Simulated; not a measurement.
# Counting the atoms in a cell of Hf₃Te₂

Hf₃Te₂ in the tetragonal space group I4/mmm; a = 3.663 Å and c = 17.795 Å. Cell and atoms were relaxed with PBEsol.

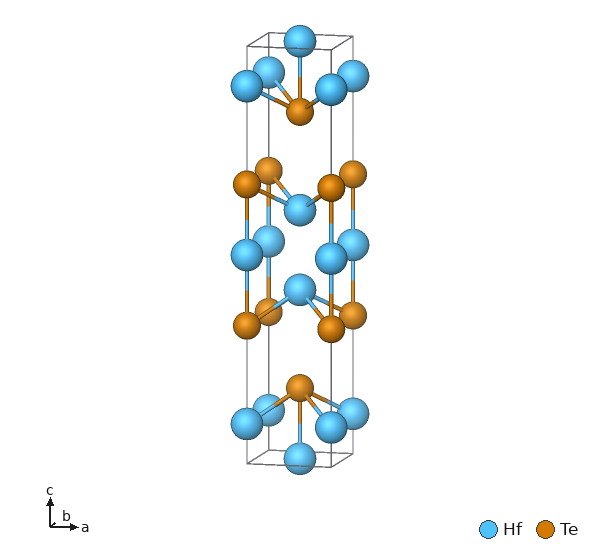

The picture shows more atoms than one cell owns: a corner is shared by eight cells, an edge by four and a face by two. That gives:

| element | place | drawn | share of each | atoms |
| --- | --- | --- | --- | --- |
| Hf | on an edge | 12 | 1/4 | 3 |
| Hf | on a face | 2 | 1/2 | 1 |
| Hf | inside | 2 | 1 | 2 |
| Te | on an edge | 8 | 1/4 | 2 |
| Te | inside | 2 | 1 | 2 |

So the cell holds 6 Hf and 4 Te, which is two formula units of Hf₃Te₂.

Its volume is 238.77 Å³ and the atoms in it weigh 1581.34 u, so the density is 1581.34 × 1.6605 / 238.77 = 11.00 g/cm³.

The structure is taken as given: this run doesn't tell whether it is the form that the compound takes at room conditions.

Run time: 4.2 min on 4 threads of Arm Neoverse V2, shared host (cell relaxation, PBEsol, Hf3Te2, 5 atoms, k-mesh 15×15×15, cutoff 420 eV).
